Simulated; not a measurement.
# SiNHO (singlet): one geometry, many settings at a displaced geometry (v2)

What do other methods and options give for SiNHO (singlet) at this geometry, and how long do they take?

Method: the settings change from run to run; program: unnamed code, Gaussian basis.

20 further runs of the same task are left out: 7 that didn't finish, 13 set aside as unsound or not needed. Runs told in other sessions of the task aren't counted.

## (1) What is computed

The geometry is a PBE0/def2-TZVP stationary point (not a proven minimum) with its atoms shifted at random (size 0.100 Å).

4 atoms, charge 0, spin multiplicity 1.

Atoms are counted from 1 here; the program's logs count them from 0.

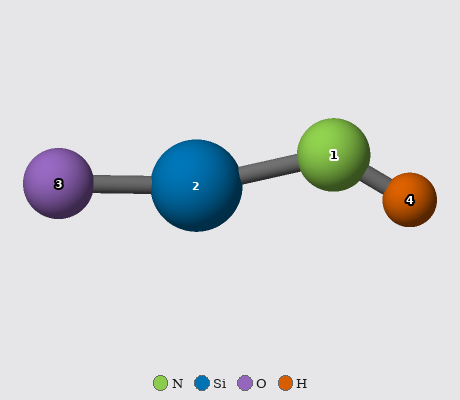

The structure; nitrogen green, silicon blue, oxygen purple, hydrogen orange; atoms are numbered from 1 in the order of the file.

## (2) HF/cc-pVDZ

Contents of in.yaml:

```yaml
crystal:
  periodic: [false, false, false]
  atoms:
    - {symbol: N, position_ang: [0.102322, -0.137605, 1.538802]}
    - {symbol: Si, position_ang: [-0.062522, 0.083376, 0.007036]}
    - {symbol: O, position_ang: [0.014055, -0.052355, -1.506747]}
    - {symbol: H, position_ang: [0.097113, 0.420033, 2.337351]}
basis:
  gaussian: {orbitals: cc-pVDZ}
magnetization: {spin_polarized: true, initial_magnetization: 0}
hamiltonian: {xc: hf, pseudopotentials: {relativity: none}}
scf: {lower_state_search: full}
output: {orbitals: {seedname: orbitals}}
```

Launch:

```sh
> dft run in.yaml --threads 1 --pin off --events-out ev --progress --plain --max-ram 2393MiB
```

Output:

```text
Functional definition: HF
  name "HF"
  cite "Fock, Z. Phys. 61, 126 (1930) doi:10.1007/BF01340294"
  parent pbe
  exchange = exact_x
  correlation = 0
493 factors; integrals over basis functions are off by at most 8.5e-4 eV
mean field evaluation 1: about -11390.3220 eV, gradient 3.4e1 eV
mean field evaluation 2: about -11390.3777 eV, gradient 3.4e1 eV
mean field evaluation 4: about -11395.1910 eV, gradient 2.3e0 eV
mean field evaluation 8: about -11395.2371 eV, gradient 8.5e-2 eV
mean field evaluation 16: about -11394.7676 eV, gradient 3.0e0 eV
mean field evaluation 32: about -11395.1645 eV, gradient 6.5e-1 eV
mean field -11395.23731152 eV, -418.7672472290 hartree, gradient 2.9e-5 eV, S^2 0.000000; 0 other end points of the search recorded, 0 dependent functions left out
reference -11395.23731152 eV, -418.7672472290 hartree; 15, 15 occupied and 36, 36 virtual orbitals, 493 factors
Total energy: -11395.23731152 eV, -418.7672472290 hartree
```

It took 0.63 s on 1 thread of Arm Neoverse V1, shared host.

From the report: ⟨S²⟩ of the determinant 0.000 (pure singlet: 0.00).

## (3) BCCD(T) on UHF/6-31G

Changes to in.yaml since step 2:

```diff
@@ -8,6 +8,5 @@
 basis:
-  gaussian: {orbitals: cc-pVDZ}
+  gaussian: {orbitals: 6-31G}
 magnetization: {spin_polarized: true, initial_magnetization: 0}
-hamiltonian: {xc: hf, pseudopotentials: {relativity: none}}
-scf: {lower_state_search: full}
-output: {orbitals: {seedname: orbitals}}
+hamiltonian: {pseudopotentials: {relativity: none}}
+correlation: {method: bccd_t, electrons: outside_noble_gas}
```

Launched as before.

Output:

```text
Functional definition: HF
  name "HF"
  cite "Fock, Z. Phys. 61, 126 (1930) doi:10.1007/BF01340294"
  parent pbe
  exchange = exact_x
  correlation = 0
380 factors; integrals over basis functions are off by at most 2.6e-4 eV
mean field evaluation 1: about -11386.2681 eV, gradient 3.4e1 eV
mean field evaluation 2: about -11386.2736 eV, gradient 3.4e1 eV
mean field evaluation 4: about -11391.2528 eV, gradient 2.6e0 eV
mean field evaluation 8: about -11391.2913 eV, gradient 9.2e-4 eV
mean field evaluation 16: about -11391.2392 eV, gradient 2.6e0 eV
mean field evaluation 32: about -11389.0964 eV, gradient 2.7e0 eV
mean field evaluation 64: about -11388.0735 eV, gradient 1.1e0 eV
mean field evaluation 96: about -11385.0820 eV, gradient 2.6e1 eV
mean field -11391.29131722 eV, -418.6222346132 hartree, gradient 1.1e-6 eV, S^2 0.000000; 3 other end points of the search recorded, 0 dependent functions left out
determinant -11391.29131722 eV, -418.6222346132 hartree, with singles and doubles -11399.81478698 eV, -418.9354663496 hartree
determinant -11389.42029978 eV, -418.5534759907 hartree, with singles and doubles -11396.73228942 eV, -418.8221866536 hartree
7 core orbitals not correlated: weight in the atoms' cores, before any rotation towards them, 1.000 or more for the frozen orbitals, at most 0.000 for the correlated occupied ones
reference -11391.29131722 eV, -418.6222346132 hartree; 8, 8 occupied and 18, 18 virtual orbitals, 380 factors
second order -8.72334866 eV of doubles, -0.00000000 eV of singles
cycle   1  -8.39984289 eV  change    1.2e-1 eV  update   2.8e-2
cycle   2  -8.43564471 eV  change   -3.6e-2 eV  update   9.2e-3
cycle   3  -8.43612017 eV  change   -4.8e-4 eV  update   2.2e-3
cycle   4  -8.43519919 eV  change    9.2e-4 eV  update   9.5e-4
cycle   5  -8.43534254 eV  change   -1.4e-4 eV  update   4.4e-4
cycle   6  -8.43523649 eV  change    1.1e-4 eV  update   2.0e-4
cycle   7  -8.43551895 eV  change   -2.8e-4 eV  update   1.3e-4
cycle   8  -8.43533194 eV  change    1.9e-4 eV  update   5.6e-5
cycle   9  -8.43538379 eV  change   -5.2e-5 eV  update   2.2e-5
cycle  10  -8.43537302 eV  change    1.1e-5 eV  update   1.0e-5
perturbative correction -0.50843361 eV, -0.0186845904 hartree
Total energy: -11400.23512385 eV, -418.9509134445 hartree
```

Run time: 1.6 s. Hardware: 1 thread of Arm Neoverse V1, shared host.

From the report: ⟨S²⟩ of the determinant 0.000 (pure singlet: 0.00); correlation -8.9438 eV; largest double amplitude 0.04.

## (4) MP2 on RHF/cc-pVDZ

Contents of in.yaml:

```yaml
crystal:
  periodic: [false, false, false]
  atoms:
    - {symbol: N, position_ang: [0.102322, -0.137605, 1.538802]}
    - {symbol: Si, position_ang: [-0.062522, 0.083376, 0.007036]}
    - {symbol: O, position_ang: [0.014055, -0.052355, -1.506747]}
    - {symbol: H, position_ang: [0.097113, 0.420033, 2.337351]}
basis:
  gaussian: {orbitals: cc-pVDZ}
magnetization: {spin_polarized: false}
correlation: {method: mp2, electrons: valence}
scf: {lower_state_search: off}
```

The command is unchanged.

Output:

```text
Functional definition: HF
  name "HF"
  cite "Fock, Z. Phys. 61, 126 (1930) doi:10.1007/BF01340294"
  parent pbe
  exchange = exact_x
  correlation = 0
these checks for a lower state are left out or cut short: stability, starts, cluster_reference, orbital_swaps, neighbouring_geometries, increment
493 factors; integrals over basis functions are off by at most 8.5e-4 eV
mean field evaluation 1: about -11390.3983 eV, gradient 4.8e1 eV
mean field evaluation 2: about -11390.4031 eV, gradient 4.8e1 eV
mean field evaluation 4: about -11395.2009 eV, gradient 3.2e0 eV
mean field evaluation 8: about -11395.2362 eV, gradient 4.1e-1 eV
mean field -11395.23731152 eV, -418.7672472290 hartree, gradient 3.5e-6 eV, S^2 0.000000; 0 other end points of the search recorded, 0 dependent functions left out
7 core orbitals not correlated: weight in the atoms' cores, before any rotation towards them, 1.000 or more for the frozen orbitals, at most 0.000 for the correlated occupied ones
reference -11395.23731152 eV, -418.7672472290 hartree; 8, 8 occupied and 36, 36 virtual orbitals, 493 factors
second order -12.25474438 eV of doubles, -0.00000000 eV of singles
Total energy: -11407.49205590 eV, -419.2176007786 hartree
Checks for a lower state left out: stability, starts, cluster_reference, orbital_swaps, neighbouring_geometries, increment
```

Wall time 0.3 s (1 thread of Arm Neoverse V1, shared host).

## (5) CISD/cc-pVDZ

Changes to in.yaml since step 4:

```diff
@@ -9,4 +9,4 @@
   gaussian: {orbitals: cc-pVDZ}
-magnetization: {spin_polarized: false}
-correlation: {method: mp2, electrons: valence}
+correlation: {active_space: {ras: {orbitals: [8, 0, 36], electrons: 16, max_holes: 2, max_particles: 2}, fixed_orbitals: true}}
 scf: {lower_state_search: off}
+output: {forces: true}
```

Launched as before.

Output:

```text
Functional definition: HF
  name "HF"
  cite "Fock, Z. Phys. 61, 126 (1930) doi:10.1007/BF01340294"
  parent pbe
  exchange = exact_x
  correlation = 0
these checks for a lower state are left out or cut short: starts, cluster_reference, orbital_swaps, neighbouring_geometries, increment
493 factors; integrals over basis functions are off by at most 8.5e-4 eV
mean field evaluation 1: about -11390.3983 eV, gradient 4.8e1 eV
mean field evaluation 2: about -11390.4031 eV, gradient 4.8e1 eV
mean field evaluation 4: about -11395.2009 eV, gradient 3.2e0 eV
mean field evaluation 8: about -11395.2362 eV, gradient 4.1e-1 eV
mean field -11395.23731152 eV, -418.7672472290 hartree, gradient 3.5e-6 eV, S^2 0.000000; 0 other end points of the search recorded, 0 dependent functions left out
reference -11395.23731152 eV, -418.7672472290 hartree; 15, 15 occupied and 36, 36 virtual orbitals, 493 factors
state -11406.21717653 eV, -419.1707498260 hartree
the calculation of the forces begins
Total energy: -11406.21717653 eV, -419.1707498260 hartree
Atom 0 at     0.102322    -0.137605     1.538802 Å, force    -0.032973    -1.034316    -0.929149 eV/Å
Atom 1 at    -0.062522     0.083376     0.007036 Å, force     0.386634    -0.060984     0.039362 eV/Å
Atom 2 at     0.014055    -0.052355    -1.506747 Å, force    -0.236467     0.053207    -0.547542 eV/Å
Atom 3 at     0.097113     0.420033     2.337351 Å, force    -0.117194     1.042092     1.437330 eV/Å
Dipole moment:    -0.104974     0.310340     0.470425 e Å
Checks for a lower state left out: starts, cluster_reference, orbital_swaps, neighbouring_geometries, increment
```

Run time: 4.3 s. Hardware: 1 thread of Arm Neoverse V1, shared host.

From the report: 118,801 determinants.

## (6) MP2 on UHF/cc-pVDZ

Changes to in.yaml since step 5:

```diff
@@ -9,4 +9,4 @@
   gaussian: {orbitals: cc-pVDZ}
-correlation: {active_space: {ras: {orbitals: [8, 0, 36], electrons: 16, max_holes: 2, max_particles: 2}, fixed_orbitals: true}}
-scf: {lower_state_search: off}
-output: {forces: true}
+magnetization: {spin_polarized: true, initial_magnetization: 0}
+correlation: {method: mp2, electrons: valence}
+scf: {lower_state_search: full}
```

The command is unchanged.

Output:

```text
Functional definition: HF
  name "HF"
  cite "Fock, Z. Phys. 61, 126 (1930) doi:10.1007/BF01340294"
  parent pbe
  exchange = exact_x
  correlation = 0
493 factors; integrals over basis functions are off by at most 8.5e-4 eV
mean field evaluation 1: about -11390.3220 eV, gradient 3.4e1 eV
mean field evaluation 2: about -11390.3777 eV, gradient 3.4e1 eV
mean field evaluation 4: about -11395.1910 eV, gradient 2.3e0 eV
mean field evaluation 8: about -11395.2371 eV, gradient 8.5e-2 eV
mean field evaluation 16: about -11394.8808 eV, gradient 2.3e0 eV
mean field -11395.23731152 eV, -418.7672472290 hartree, gradient 1.8e-6 eV, S^2 0.000000; 2 other end points of the search recorded, 0 dependent functions left out
7 core orbitals not correlated: weight in the atoms' cores, before any rotation towards them, 1.000 or more for the frozen orbitals, at most 0.000 for the correlated occupied ones
reference -11395.23731152 eV, -418.7672472290 hartree; 8, 8 occupied and 36, 36 virtual orbitals, 493 factors
second order -12.25474436 eV of doubles, -0.00000000 eV of singles
Total energy: -11407.49205588 eV, -419.2176007778 hartree
```

Wall time 0.6 s (1 thread of Arm Neoverse V1, shared host).

From the report: ⟨S²⟩ of the determinant 0.000 (pure singlet: 0.00).

## (7) BCCD on RHF/cc-pVDZ

Changes to in.yaml since step 6:

```diff
@@ -9,4 +9,5 @@
   gaussian: {orbitals: cc-pVDZ}
-magnetization: {spin_polarized: true, initial_magnetization: 0}
-correlation: {method: mp2, electrons: valence}
-scf: {lower_state_search: full}
+magnetization: {spin_polarized: false}
+correlation: {method: bccd, electrons: valence}
+scf: {lower_state_search: light}
+output: {forces: true}
```

The command is unchanged.

Output:

```text
Functional definition: HF
  name "HF"
  cite "Fock, Z. Phys. 61, 126 (1930) doi:10.1007/BF01340294"
  parent pbe
  exchange = exact_x
  correlation = 0
493 factors; integrals over basis functions are off by at most 8.5e-4 eV
mean field evaluation 1: about -11390.3983 eV, gradient 4.8e1 eV
mean field evaluation 2: about -11390.4031 eV, gradient 4.8e1 eV
mean field evaluation 4: about -11395.2009 eV, gradient 3.2e0 eV
mean field evaluation 8: about -11395.2362 eV, gradient 4.1e-1 eV
mean field evaluation 16: about -11395.1928 eV, gradient 3.2e0 eV
mean field -11395.23731152 eV, -418.7672472290 hartree, gradient 3.5e-6 eV, S^2 0.000000; 0 other end points of the search recorded, 0 dependent functions left out
7 core orbitals not correlated: weight in the atoms' cores, before any rotation towards them, 1.000 or more for the frozen orbitals, at most 0.000 for the correlated occupied ones
reference -11395.23731152 eV, -418.7672472290 hartree; 8, 8 occupied and 36, 36 virtual orbitals, 493 factors
second order -12.25474438 eV of doubles, -0.00000000 eV of singles
cycle   1  -11.72493475 eV  change    5.3e-1 eV  update   1.4e-1
cycle   2  -12.16903862 eV  change   -4.4e-1 eV  update   6.3e-2
cycle   3  -12.28791901 eV  change   -1.2e-1 eV  update   2.9e-2
cycle   4  -12.29003577 eV  change   -2.1e-3 eV  update   1.1e-2
cycle   5  -12.27760634 eV  change    1.2e-2 eV  update   2.9e-3
cycle   6  -12.27667238 eV  change    9.3e-4 eV  update   1.6e-3
cycle   7  -12.27711785 eV  change   -4.5e-4 eV  update   6.5e-4
cycle   8  -12.27706130 eV  change    5.7e-5 eV  update   3.4e-4
cycle   9  -12.27694095 eV  change    1.2e-4 eV  update   1.4e-4
cycle  10  -12.27705686 eV  change   -1.2e-4 eV  update   5.8e-5
cycle  11  -12.27701624 eV  change    4.1e-5 eV  update   2.3e-5
cycle  12  -12.27703677 eV  change   -2.1e-5 eV  update   1.0e-5
cycle  13  -12.27704034 eV  change   -3.6e-6 eV  update   4.6e-6
cycle  14  -12.27703709 eV  change    3.3e-6 eV  update   1.9e-6
the calculation of the forces begins
Total energy: -11407.51434861 eV, -419.2184200204 hartree
Atom 0 at     0.102322    -0.137605     1.538802 Å, force     0.053443    -1.320389    -0.625259 eV/Å
Atom 1 at    -0.062522     0.083376     0.007036 Å, force     0.252364     0.149818     0.068849 eV/Å
Atom 2 at     0.014055    -0.052355    -1.506747 Å, force    -0.184102    -0.036118    -1.097876 eV/Å
Atom 3 at     0.097113     0.420033     2.337351 Å, force    -0.121705     1.206689     1.654286 eV/Å
Dipole moment:    -0.093443     0.290413     0.471570 e Å
```

Run time: 2.5 s. Hardware: 1 thread of Arm Neoverse V1, shared host.

From the report: correlation -12.2770 eV; largest double amplitude 0.04.

(Continued in part 2 of 2.)
